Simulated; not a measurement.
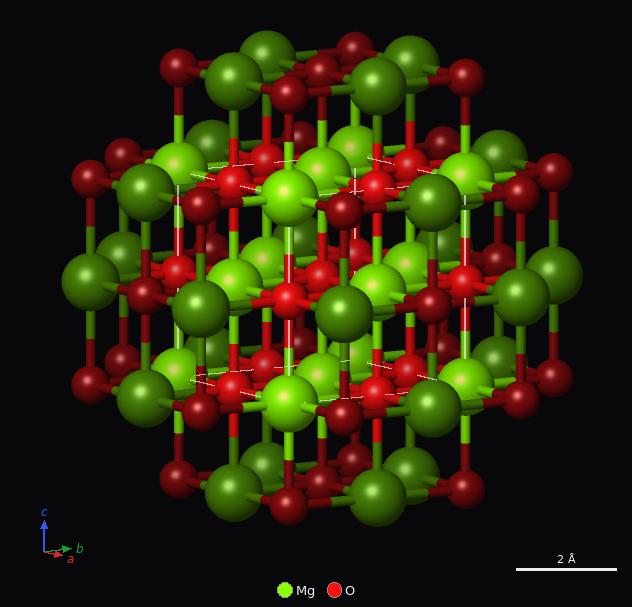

Crystal structure, ball-and-stick style, seen from a general direction. Thin lines show the conventional unit cell, with boundary atoms drawn in all their periodic places. Atoms of adjacent cells appear where they bond to atoms in the box, in fainter colours.

MgO, space group Fm-3m (No. 225), a = 4.17 Å, b = 4.17 Å, c = 4.17 Å, α = 90.00°, β = 90.00°, γ = 90.00°.

Method used: DFT PBEsol, scalar-relativistic, plane waves, PAW. It ran with a plane-wave cutoff of 420 eV, k-points about 0.26 Å⁻¹ apart, no spin polarisation.

Classify it as metallic or gapped, with the value.

Answer. An insulator at this level, with a gap of 4.91 eV on the k-mesh (the true edges may lie between mesh points, so the gap can be somewhat smaller).

Give the pressure and its sign.

Answer. The computed pressure is 5.0 GPa (compressed: it would expand).

The initial geometry was a measured structure from the Crystallography Open Database. The cell was then strained or its atoms displaced on purpose. It was run through an electronic-structure code as a DFT input.

At this level of theory the cell isn't at rest (compressed, at 5 GPa), so its distances can differ from those at equilibrium, the more so the softer the solid.

Timing: the PBEsol elastic-constant run behind this (2 atoms in its input) took 5.5 s of wall time on one thread of Intel Xeon Platinum 8488C (Sapphire Rapids), with a peak memory of 0.37 GiB. Launch command: `dft run input.yaml --threads 1 --pin off --max-ram 3072MiB --backend cpu --events-out ev --progress --plain --runs-dir out`. The host was shared with other jobs. The program was a development build.
